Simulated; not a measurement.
# The energy per atom of Fe2O3 (R-3c)

Wanted: Fe2O3 (R-3c) at rest, in the settings of the defect cells.

Program: an electronic-structure code. Level of theory: plane-wave PAW DFT, r2SCAN; relaxation of a reference phase for chemical potentials; PAW set soft_1. Results are calculated unless marked as measured.

In doubt: warnings of the run leave room for a lower electronic state, so energies may not be the lowest and differences between runs may mislead; on Fe and Co compounds r2SCAN can change the orbital order between nearby geometries, unless the shell is half filled, which bears on forces and vibrations.

## 1. The starting structure

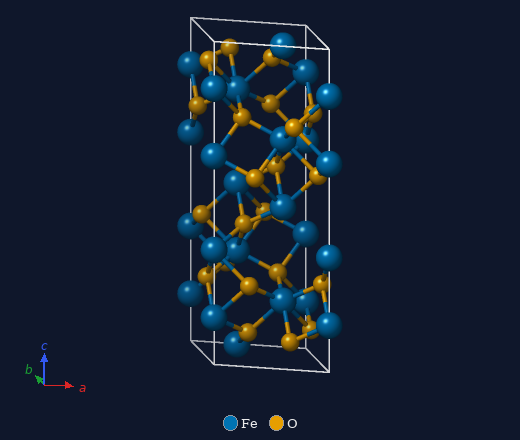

The cell as given, slightly off an axis (iron blue, oxygen orange). This picture shows the conventional cell, with its axes. Some periodic images of atoms are drawn too.

## 2. Reference phase

Cell and atoms are relaxed together, until forces and stress fall under their thresholds.

r2scan/input.yaml reads:

```yaml
crystal:
  lattice:
    - [2.545951, 1.4699055, 4.5914326]
    - [-2.545951, 1.4699055, 4.5914326]
    - [0.0, -2.939811, 4.5914326]
  atoms:
    - { symbol: Fe, position: [0.85482283, 0.85482283, 0.85482283], spin: 4.0 }
    - { symbol: Fe, position: [0.64517717, 0.64517717, 0.64517717], spin: 4.0 }
    - { symbol: Fe, position: [0.14517717, 0.14517717, 0.14517717], spin: 4.0 }
    - { symbol: Fe, position: [0.35482283, 0.35482283, 0.35482283], spin: 4.0 }
    - { symbol: O, position: [0.44459909, 0.75, 0.05540091] }
    - { symbol: O, position: [0.05540091, 0.44459909, 0.75] }
    - { symbol: O, position: [0.25, 0.94459909, 0.55540091] }
    - { symbol: O, position: [0.94459909, 0.55540091, 0.25] }
    - { symbol: O, position: [0.55540091, 0.25, 0.94459909] }
    - { symbol: O, position: [0.75, 0.05540091, 0.44459909] }
magnetization:
  spin_polarized: true
basis:
  ecutwfc: 500
  xc_grid: 2
hamiltonian:
  xc: r2scan
  pseudopotentials: { kind: paw, paw: { folder: soft_1 } }
kpoints:
  mp_grid: { grid: [9, 9, 9] }
scf:
  occupations: { method: fermi_dirac, width: 0.05 }
  max_iter: 150
output:
  forces: true
  stress: true
relax:
  f_tol: 0.01
  max_steps: 60
  cell: {}
checkpoint:
  write: "../r2scan.run"
  compress: false
  write_wavefunctions: false
  write_every: 100000
```

Launch:

```sh
$ dft run input.yaml --threads 4 --pin off --max-ram 6594MiB --backend cpu --events-out ev --progress --plain --runs-dir out
```

Numbers of over 12 decimals in the logs are rounded to 6 here.

Output:

```text
[... repeated set-up lines and file paths are left out, and long positions are rounded to six places ...]
Engine: dft, aarch64-unknown-linux-gnu
Pseudopotentials: kind: paw
Pseudopotential: Fe, paw, valence charge 16, recommended cutoff 500 eV (meta_gga), soft_1/Fe.paw
Pseudopotential: O, paw, valence charge 6, recommended cutoff 500 eV (meta_gga), soft_1/O.paw
Functional definition: r2SCAN
  parameter k0 = 0.174
  parameter k1 = 0.065
  parameter a1 = 4.9479
  exchange = r2scan_x(k0 = k0, k1 = k1, a1 = a1)
  correlation = r2scan_c
Crystal: 10 atoms, lattice volume = 103.095 Å³
Basis set: ecut = 500 eV, 2615 PW (Γ), exchange–correlation on 80×80×80 points (8 copies of the dense FFT grid, shifted against one another)
Bands: 70, of which v1, the nominal top of the filled ones, is band 50 counted from 1 (49 counted from 0)
Symmetry: 12 space group operations
Space group: R-3c (ITA 167), of the structure as read, at distance tolerance 4.7e-5 Å
Magnetic group: BNS 167.103 (UNI 1333), of the structure as read, at distance tolerance 4.7e-5 Å
k-points: 85 of 729
Non-local potential: Fe, projectors of the file, l = 0: 3, l = 1: 2, l = 2: 3, l = 3: 1
Non-local potential: O, projectors of the file, l = 0: 2, l = 1: 2, l = 2: 1
PAW form: soft (Blöchl's): semilocal exchange-correlation on the pseudo side does not see the compensation charge
PAW frozen core: Fe, regenerated for the run's functional (the file was generated under x = pbe(κ = 0.804, μ = 0.219515), c = pbe(β = 0.066725))
PAW frozen core: O, regenerated for the run's functional (the file was generated under x = pbe(κ = 0.804, μ = 0.219515), c = pbe(β = 0.066725))
PAW one-centre angular grid: Fe, 590 points (default); XC on 160 Gauss nodes
PAW one-centre angular grid: O, 302 points (default); XC on 160 Gauss nodes
Initial density: superposition of atomic densities (chi_scale 0.1, normalization cell, long waves kept (reshape's long-wave potential 0.01 eV rms))
Starting moments: Σ|m| = 16 μB on 4 of 10 sites
Initial wavefunctions: pseudopotential atomic-orbital guess
Functional: x = r2scan, c = r2scan; τ floored in thin density (d = 2e-4 eV/Å³)
SCF iter   1: F=—  HF=-21352.903012 eV  |F-HF|=—  |Δ(HF+E_count)|=         —  Δρ=7.85e-2 (↑7.85e-2 ↓3.61e-2)  dr2=4.33e0  dr2_τ=1.01e-1  dr2_m=2.09e0  M=17.599 μB ∫|m|=17.599 μB  β_m=1.00  ethr=3.10e-3  ⟨swp⟩=5.8  Hψ=39298  notcnv=0  defer=23
Mixer restart at iter 1: flushing history
preconditioner: auto → Kerker (q_TF=auto, 2.714 Å⁻¹)  [metal: Δε(μ)=0.001 eV  Ē_g=13.026 eV  σ=0.050 eV  W_gap=0.00  n_scr=32 (ndim 8)  ℏωp=30.2 eV  f_vac=0.000  D(μ)=11.61/eV (n_scr^D=168)]
spin=Collinear: Kerker preconditioning applied to the charge; magnetization (m = ρ↑ − ρ↓) channel mixes plain (no charge-response kernel on spin).
SCF iter   2: F=—  HF=-21353.106629 eV  |F-HF|=—  |Δ(HF+E_count)|=   2.04e-1  Δρ=3.46e-2 (↑3.46e-2 ↓2.16e-2)  dr2=1.58e0  dr2_τ=5.24e-2  dr2_m=2.98e-1  M=18.685 μB ∫|m|=18.685 μB  β_m=1.00  ethr=3.10e-3  ⟨swp⟩=2.8  Hψ=23181  notcnv=0  defer=1213  κ⁻¹=1.0e0(r=1)
SCF iter   3: F=—  HF=-21353.505020 eV  |F-HF|=—  |Δ(HF+E_count)|=   3.98e-1  Δρ=1.71e-2 (↑1.71e-2 ↓1.43e-2)  dr2=7.52e-1  dr2_τ=1.07e-2  dr2_m=2.28e-2  M=19.601 μB ∫|m|=19.601 μB  β_m=1.00  ethr=1.58e-3  ⟨swp⟩=2.0  Hψ=16751  notcnv=0  defer=1211  κ⁻¹=4.6e-2(r=2)
SCF iter   4: F=—  HF=-21354.436764 eV  |F-HF|=—  |Δ(HF+E_count)|=   9.32e-1  Δρ=8.94e-3 (↑8.94e-3 ↓8.27e-3)  dr2=1.94e-1  dr2_τ=3.27e-3  dr2_m=1.48e-2  M=19.981 μB ∫|m|=19.987 μB  β_m=1.00  ethr=7.52e-4  ⟨swp⟩=2.4  Hψ=22054  notcnv=0  defer=1210  κ⁻¹=1.5e-2(r=3)
SCF iter   5: F=—  HF=-21354.707871 eV  |F-HF|=—  |Δ(HF+E_count)|=         —  Δρ=6.44e-3 (↑4.09e-3 ↓6.44e-3)  dr2=7.69e-2  dr2_τ=8.51e-4  dr2_m=9.02e-3  M=19.998 μB ∫|m|=20.006 μB  β_m=1.00  ethr=1.94e-4  ⟨swp⟩=2.4  Hψ=23034  notcnv=0  defer=1210
Mixer restart at iter 5: flushing history
SCF iter   6: F=—  HF=-21354.717168 eV  |F-HF|=—  |Δ(HF+E_count)|=   9.30e-3  Δρ=3.48e-3 (↑3.48e-3 ↓3.39e-3)  dr2=4.36e-2  dr2_τ=4.63e-4  dr2_m=1.92e-5  M=19.998 μB ∫|m|=20.005 μB  β_m=1.00  ethr=7.69e-5  ⟨swp⟩=1.0  Hψ=11913  notcnv=0  defer=1209  κ⁻¹=1.0e0(r=1)
SCF iter   7: F=—  HF=-21354.733530 eV  |F-HF|=—  |Δ(HF+E_count)|=   1.64e-2  Δρ=2.22e-3 (↑2.16e-3 ↓2.22e-3)  dr2=1.63e-2  dr2_τ=2.17e-4  dr2_m=5.64e-5  M=19.997 μB ∫|m|=20.003 μB  β_m=1.00  ethr=4.36e-5  ⟨swp⟩=1.0  Hψ=11900  notcnv=0  defer=1209  κ⁻¹=2.0e-1(r=2)
SCF iter   8: F=—  HF=-21354.744797 eV  |F-HF|=—  |Δ(HF+E_count)|=   1.13e-2  Δρ=1.41e-3 (↑1.06e-3 ↓1.41e-3)  dr2=6.24e-3  dr2_τ=6.93e-5  dr2_m=6.07e-5  M=19.996 μB ∫|m|=20.002 μB  β_m=1.00  ethr=1.63e-5  ⟨swp⟩=1.5  Hψ=13518  notcnv=0  defer=1209  κ⁻¹=7.5e-3(r=3)
SCF iter   9: F=—  HF=-21354.747957 eV  |F-HF|=—  |Δ(HF+E_count)|=   3.16e-3  Δρ=6.44e-4 (↑4.61e-4 ↓6.44e-4)  dr2=1.55e-3  dr2_τ=1.41e-5  dr2_m=5.55e-5  M=19.996 μB ∫|m|=20.002 μB  β_m=1.00  ethr=6.24e-6  ⟨swp⟩=2.0  Hψ=19326  notcnv=0  defer=1209  κ⁻¹=7.1e-4(r=4)
SCF iter  10: F=—  HF=-21354.747706 eV  |F-HF|=—  |Δ(HF+E_count)|=   2.51e-4  Δρ=3.68e-4 (↑3.64e-4 ↓3.68e-4)  dr2=7.08e-4  dr2_τ=4.51e-6  dr2_m=1.15e-5  M=19.996 μB ∫|m|=20.002 μB  β_m=1.00  ethr=1.55e-6  ⟨swp⟩=2.5  Hψ=21058  notcnv=0  defer=1209  κ⁻¹=3.6e-4(r=5)
SCF iter  11: F=—  HF=-21354.747488 eV  |F-HF|=—  |Δ(HF+E_count)|=   2.18e-4  Δρ=3.04e-4 (↑1.72e-4 ↓3.04e-4)  dr2=1.59e-4  dr2_τ=2.70e-6  dr2_m=7.70e-6  M=19.996 μB ∫|m|=20.002 μB  β_m=1.00  ethr=7.08e-7  ⟨swp⟩=2.1  Hψ=17256  notcnv=0  defer=1209  κ⁻¹=2.6e-4(r=6)
SCF iter  12: F=—  HF=-21354.747679 eV  |F-HF|=—  |Δ(HF+E_count)|=   1.91e-4  Δρ=1.64e-4 (↑1.05e-4 ↓1.64e-4)  dr2=5.22e-5  dr2_τ=9.26e-7  dr2_m=1.69e-6  M=19.996 μB ∫|m|=20.002 μB  β_m=1.00  ethr=1.59e-7  ⟨swp⟩=2.3  Hψ=17459  notcnv=0  defer=1207  κ⁻¹=5.6e-5(r=7)
SCF iter  13: F=—  HF=-21354.747729 eV  |F-HF|=—  |Δ(HF+E_count)|=   4.91e-5  Δρ=1.12e-4 (↑7.65e-5 ↓1.12e-4)  dr2=2.73e-5  dr2_τ=4.95e-7  dr2_m=7.39e-7  M=19.996 μB ∫|m|=20.002 μB  β_m=1.00  ethr=5.22e-8  ⟨swp⟩=1.5  Hψ=13276  notcnv=0  defer=1207  κ⁻¹=2.5e-5(r=8)
SCF iter  14: F=—  HF=-21354.747761 eV  |F-HF|=—  |Δ(HF+E_count)|=   3.24e-5  Δρ=5.07e-5 (↑4.44e-5 ↓5.07e-5)  dr2=4.09e-6  dr2_τ=8.99e-8  dr2_m=2.34e-7  M=19.996 μB ∫|m|=20.002 μB  β_m=1.00  ethr=2.73e-8  ⟨swp⟩=2.0  Hψ=19706  notcnv=0  defer=1207  κ⁻¹=3.4e-6(r=8)
SCF iter  15: F=—  HF=-21354.747771 eV  |F-HF|=—  |Δ(HF+E_count)|=   9.76e-6  Δρ=2.20e-5 (↑2.13e-5 ↓2.20e-5)  dr2=1.05e-6  dr2_τ=2.39e-8  dr2_m=4.93e-9  M=19.996 μB ∫|m|=20.002 μB  β_m=1.00  ethr=4.09e-9  ⟨swp⟩=2.5  Hψ=20516  notcnv=0  defer=1207  κ⁻¹=4.6e-6(r=8)
[...]
[... the SCF cycles and remarks between the steps are left out from here to the last step ...]
relax step   2: F+E_penalty+E_count = -21354.74811653 eV  Δ(F+E_penalty+E_count) = -3.445e-4 eV  max|allowed force component| = 2.085e-2 eV/Å  Δτ_max = 0.0017 Å  P = +0.191 GPa  Ω = 103.263 Å³  energy of the carried Pulay correction = -2.352e-4 eV  (7 SCF iters, dr2 threshold 8.98e-7 eV, accepted)
relax step   3: F+E_penalty+E_count = -21354.74810177 eV  Δ(F+E_penalty+E_count) = +1.476e-5 eV  max|allowed force component| = 8.914e-3 eV/Å  Δτ_max = 0.0014 Å  P = -0.020 GPa  Ω = 103.361 Å³  energy of the carried Pulay correction = -3.733e-4 eV  (8 SCF iters, dr2 threshold 1.02e-7 eV, accepted)
Initial wavefunctions: pseudopotential atomic-orbital guess (no wavefunctions were taken with the density)
iter 1 solved again at ethr=4.17e-8 eV; its pass at ethr=3.10e-3 eV (dr2=4.17e-5 eV) is discarded
SCF iter   1: F=—  HF=-21354.748472 eV  |F-HF|=—  |Δ(HF+E_count)|=         —  Δρ=3.34e-5 (↑1.87e-5 ↓3.34e-5)  dr2=1.16e-6  dr2_τ=5.66e-8  dr2_m=2.32e-7  M=19.997 μB ∫|m|=20.003 μB  β_m=1.00  ethr=4.17e-8  ⟨swp⟩=3.9  Hψ=76374  notcnv=0
SCF iter   2: F=—  HF=-21354.748483 eV  |F-HF|=—  |Δ(HF+E_count)|=   1.06e-5  Δρ=1.31e-5 (↑1.31e-5 ↓1.10e-5)  dr2=2.46e-8  dr2_τ=5.62e-8  dr2_m=7.56e-8  M=19.997 μB ∫|m|=20.003 μB  β_m=1.00  ethr=1.16e-9  ⟨swp⟩=3.0  Hψ=22153  notcnv=0  κ⁻¹=1.0e0(r=1)
SCF iter   3: F=—  HF=-21354.748483 eV  |F-HF|=—  |Δ(HF+E_count)|=   2.80e-7  Δρ=6.97e-6 (↑6.97e-6 ↓6.42e-6)  dr2=1.72e-8  dr2_τ=1.25e-8  dr2_m=6.38e-9  M=19.997 μB ∫|m|=20.003 μB  β_m=1.00  ethr=2.46e-11  ⟨swp⟩=2.0  Hψ=20377  notcnv=0  κ⁻¹=2.7e-2(r=2)
SCF iter   4: F=—  HF=-21354.748483 eV  |F-HF|=—  |Δ(HF+E_count)|=   1.73e-7  Δρ=4.29e-6 (↑4.29e-6 ↓4.24e-6)  dr2=1.20e-8  dr2_τ=4.96e-9  dr2_m=5.05e-10  M=19.997 μB ∫|m|=20.003 μB  β_m=1.00  ethr=1.72e-11  ⟨swp⟩=2.9  Hψ=21332  notcnv=0  κ⁻¹=1.1e-3(r=3)
SCF iter   5: F=—  HF=-21354.748483 eV  |F-HF|=—  |Δ(HF+E_count)|=   1.24e-7  Δρ=2.00e-6 (↑1.85e-6 ↓2.00e-6)  dr2=5.87e-9  dr2_τ=7.96e-10  dr2_m=2.14e-10  M=19.997 μB ∫|m|=20.003 μB  β_m=1.00  ethr=1.20e-11  ⟨swp⟩=2.3  Hψ=17947  notcnv=0  κ⁻¹=2.8e-4(r=4)
SCF iter   6: F=—  HF=-21354.748483 eV  |F-HF|=—  |Δ(HF+E_count)|=   2.52e-8  Δρ=1.16e-6 (↑6.95e-7 ↓1.16e-6)  dr2=1.79e-9  dr2_τ=8.08e-11  dr2_m=4.46e-10  M=19.997 μB ∫|m|=20.003 μB  β_m=1.00  ethr=5.87e-12  ⟨swp⟩=2.0  Hψ=17168  notcnv=0  κ⁻¹=2.3e-5(r=5)
SCF iter   7: F=—  HF=-21354.748483 eV  |F-HF|=—  |Δ(HF+E_count)|=  3.82e-10  Δρ=7.49e-7 (↑6.13e-7 ↓7.49e-7)  dr2=8.56e-10  dr2_τ=4.25e-11  dr2_m=1.43e-10  M=19.997 μB ∫|m|=20.003 μB  β_m=1.00  ethr=1.79e-12  ⟨swp⟩=1.5  Hψ=15504  notcnv=0  κ⁻¹=4.3e-6(r=6)
SCF iter   8: F=—  HF=-21354.748483 eV  |F-HF|=—  |Δ(HF+E_count)|=  9.28e-10  Δρ=2.20e-7 (↑1.61e-7 ↓2.20e-7)  dr2=7.53e-11  dr2_τ=2.44e-12  dr2_m=2.11e-12  M=19.997 μB ∫|m|=20.003 μB  β_m=1.00  ethr=1.00e-12  ⟨swp⟩=2.4  Hψ=19162  notcnv=0  κ⁻¹=1.8e-6(r=7)
SCF iter   9: F=—  HF=-21354.748483 eV  |F-HF|=—  |Δ(HF+E_count)|=  2.55e-11  Δρ=2.02e-7 (↑1.30e-7 ↓2.02e-7)  dr2=3.22e-11  dr2_τ=2.92e-12  dr2_m=9.43e-12  M=19.997 μB ∫|m|=20.003 μB  β_m=1.00  ethr=1.00e-12  ⟨swp⟩=1.8  Hψ=14831  notcnv=0  κ⁻¹=1.3e-6(r=8)
SCF iter  10: F=-21354.748483 eV  HF=-21354.748483 eV  |F-HF|=5.09e-11  |Δ(HF+E_count)|=  7.64e-11  Δρ=2.58e-7 (↑6.13e-8 ↓2.58e-7)  dr2=7.14e-11  dr2_τ=1.62e-12  dr2_m=1.38e-11  M=19.997 μB ∫|m|=20.003 μB  ethr=1.00e-12  ⟨swp⟩=2.8  Hψ=33854  notcnv=0
SCF 4 converged in 10 iterations: F = -21354.748483 eV  dr2 = 7.14e-11
relax step   4: F+E_penalty+E_count = -21354.74848348 eV  Δ(F+E_penalty+E_count) = -3.817e-4 eV  max|allowed force component| = 8.824e-3 eV/Å  Δτ_max = 0.0000 Å  P = -0.021 GPa  Ω = 103.361 Å³  stress off target by 3.40e-2 GPa  SCF on the basis re-selected at this cell (its energy is not comparable with the rows above)  (10 SCF iters)
basis re-selected at this cell: Δ(F+E_penalty+E_count) = -3.817e-4 eV, ΔP = -0.000 GPa vs the last step (what re-selecting the basis moved, of the pressure what is left beyond the Pulay correction that the steps carried, after the strain that the cell walked [...]
WARN: an SCF from antiferromagnetic starting moments (-4.19, 4.19, -4.19, 4.19, 0.00, 0.00, 0.00, 0.00, 0.00, 0.00 Bohr magnetons, atom by atom) was not made, by what the run has read of turns of its moments that order reads lower: the deck asks for what bars [...]
SCF converged after 10 iterations
Stability not checked: this state was not tested for a lower state beside it, because the mixer in use, unlike msr1, does not test its closes by its own steps (another_mixer; see scf.mixing.algorithm and scf.lower_state_search)
Magnetization: 19.9965 μB (59.9983 up, 40.0017 down)
Absolute magnetization: 20.0026 μB (∫|ρ↑−ρ↓|, with the PAW one-centre terms)
Spin contamination: 0.0261 ħ² per cell (⟨S²⟩ above its minimum at these occupations)
Per-site moments (μB) at R_I (Å): [(3.928405, 0.811755), (3.928405, 0.811755), (3.928405, 0.811755), [... 7 left out ...]
Free energy (F): -21354.748483 eV
Harris-Foulkes:  -21354.748483 eV  (|F-HF|=5.09e-11)
Internal energy: -21354.747394 eV  (E = F + TS)
E sigma→0 (E₀):  -21354.747939 eV
Entropy (-TS):   -0.001089 eV (-0.109 meV/atom)
Fermi energy:    10.831783 eV
--- Per-component energies (eV) ---
  E_band       = -1492.107482
  E_kinetic    = 2284.079390
  E_local      = -12413.177543  (includes V_loc(G=0)·N_el)
  E_nonlocal   = 1483.917000
  E_hartree    = 4960.904934
  E_xc         = -838.958644
  E_vxc        = -1223.123176  (∫ρ·V_xc dr)
  E_paw        = -6553.236594  (= ΣΔE_a)
  E_vpaw       = -1627.230662  (= ΣTr[D̂ρ^β])
  E_aug_tail   = -0.003414  (compensation charges beyond the density's cutoff)
  E_vtau       = 81.621626  (kinetic-family band-sum trace: ∫τ·v_τ [+ j·A + Jᵃ·Aᵃ] dr)
  E_ewald      = -10276.922980
  E_core_change = -1.349543  (= ΣΔE_core)
  E_smearing   = -0.001089  (= −TS)
  E_closure    = -0.000000  (closes the sum)
  Σ components = -21354.748483   (vs F -21354.748483, Δ=0.00e0)
--- Forces (eV/Å), atoms counted from 1 ---
  atom   1  Fe    -0.00000000     0.00000000     0.00882382
  atom   2  Fe     0.00000000    -0.00000000    -0.00882382
  atom   3  Fe     0.00000000    -0.00000000    -0.00882382
  atom   4  Fe    -0.00000000     0.00000000     0.00882382
  atom   5  O     -0.00331586    -0.00574324    -0.00000000
  atom   6  O      0.00663172     0.00000000    -0.00000000
  atom   7  O      0.00331586    -0.00574324    -0.00000000
  atom   8  O     -0.00663172    -0.00000000     0.00000000
  atom   9  O      0.00331586     0.00574324     0.00000000
  atom  10  O     -0.00331586     0.00574324     0.00000000
  max |Σ_I F_I| component: 2.31e-18 eV/Å
--- Stress (GPa, compression-positive) ---
       -0.033984       0.000000      -0.000000
        0.000000      -0.033984      -0.000000
       -0.000000      -0.000000       0.005819
  P = ⅓ Tr σ = -0.0207 GPa (-0.207 kbar)
--- Relaxed structure (3 steps of the walk, 3 accepted, 1 SCFs on fresh bases) ---
  F+E_penalty+E_count = -21354.74848348 eV   max|allowed force component| = 8.824e-3 eV/Å   (the final SCF, on the basis selected at the relaxed cell)
  cell:  # Å, volume = 103.3614 Å³
    - [2.549044, 1.471691, 4.592121]
    - [-2.549044, 1.471691, 4.592121]
    - [0, -2.943382, 4.592121]
  atoms:
    - { symbol: Fe, position: [0.855052, 0.855052, 0.855052] }
    - { symbol: Fe, position: [0.644948, 0.644948, 0.644948] }
    - { symbol: Fe, position: [0.144948, 0.144948, 0.144948] }
    - { symbol: Fe, position: [0.355052, 0.355052, 0.355052] }
    - { symbol: O, position: [0.444795, 0.75, 0.055205] }
    - { symbol: O, position: [0.055205, 0.444795, 0.75] }
    - { symbol: O, position: [0.25, 0.944795, 0.555205] }
    - { symbol: O, position: [0.944795, 0.555205, 0.250000] }
    - { symbol: O, position: [0.555205, 0.25, 0.944795] }
    - { symbol: O, position: [0.75, 0.055205, 0.444795] }
```

It took 3.2 min on 4 threads of Arm Neoverse V1, shared host; peak memory 1.4 GiB; 12 min of CPU time.

The steps of the relaxation:

| step | energy less that of the first step (eV) | largest force component (eV/Å) | pressure (GPa) | volume (Å³) |
| --- | --- | --- | --- | --- |
| 1 | 0.0000 | 0.0317 | 0.56 | 103.10 |
| 2 | -0.0003 | 0.0208 | 0.19 | 103.26 |
| 3 | -0.0003 | 0.0089 | -0.02 | 103.36 |
| 4* | -0.0007 | 0.0088 | -0.02 | 103.36 |

Relaxation steps marked * repeat the geometry before them on a plane-wave basis chosen anew for their cell, so energy and pressure can jump there.

The run keeps the 12 symmetry operations that it works with, so distortions that break them were not tested.

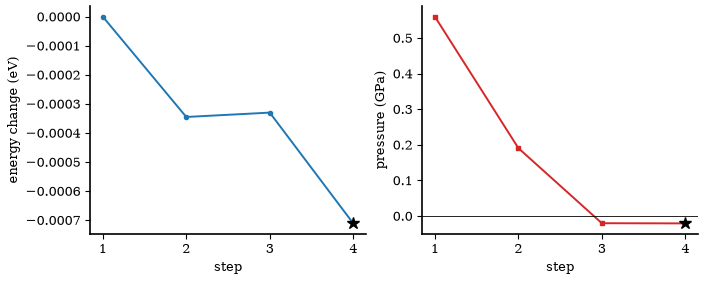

Energy and pressure along the relaxation. Stars mark steps on a basis chosen anew.

```csv
"conventional cell, symmetrised",before,after,change
a (Å),5.092,5.098,+0.1 %
b (Å),5.092,5.098,+0.1 %
c (Å),13.774,13.776,+0.0 %
volume (Å³/atom),10.31,10.34,+0.3 %
```

The relaxed structure:

```
Fe O
1.0
     2.54904    1.47169    4.59212
    -2.54904    1.47169    4.59212
     0.00000   -2.94338    4.59212
Fe O
4 6
Cartesian
  0.0000 0.0000 11.7795
  0.0000 0.0000 8.8850
  0.0000 0.0000 1.9969
  0.0000 0.0000 4.8913
  -0.7780 1.5959 5.7402
  -0.9931 -1.4717 5.7402
  -1.7711 0.1242 8.0362
  0.9931 1.4717 8.0362
  0.7780 -1.5959 8.0362
  1.7711 -0.1242 5.7402
```

This step gave:

| Item | Value |
| --- | --- |
| total moment | 20.00 μB |
| integral of the absolute spin density | 20.00 μB |
| spin contamination | 0.02610 |
| energy per atom on the program's zero | -2135.4748 eV |

Site moment by atom:

```
atom  site moment (μB)
 Fe1              3.93
 Fe2              3.93
 Fe3              3.93
 Fe4              3.93
  O5              0.45
  O6              0.45
  O7              0.45
  O8              0.45
  O9              0.45
 O10              0.45
```

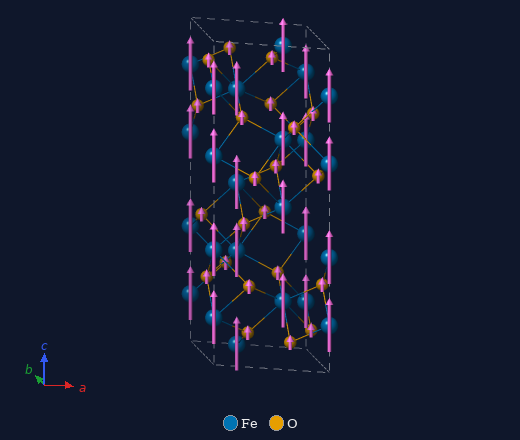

Site moment as arrows, the longest 3.93 μB. Up and down stand for the sign. Arrows give size and sign along the axis of quantisation, drawn up and down the page. Each arrow also spans its atom, so small moments look longer than they are. Some periodic images of atoms are drawn too.

## 3. Results

| Quantity | Value |
| --- | --- |
| formation energy from Fe (bcc) and O (O2 molecule) | -1.526 eV/atom |
| volume per atom, start and end | 10.31 and 10.34 Å³ |
| cell vectors at the end, lengths | 5.454, 5.454, 5.454 Å |
| total moment per atom | 2.00 μB |

**Reading.** The cell grew by 0.3 % in volume. The energy per atom is on the program's own zero and has a meaning only in differences between runs alike. One magnetic start was tried, so a lower magnetic order may exist.

[Logs are printed without paths, hosts, clocks, repeated set-up lines and the standing remarks that a program may print on its own settings, such as how far it seeks lower states.]

[Elemental Th, Pa, Ac and Ra were run at their measured lattice, without relaxation.]

[Hosts, paths, dates, database ids (printed as entryN), source tags and the programs' standing remarks are cut or masked in the printed files.]
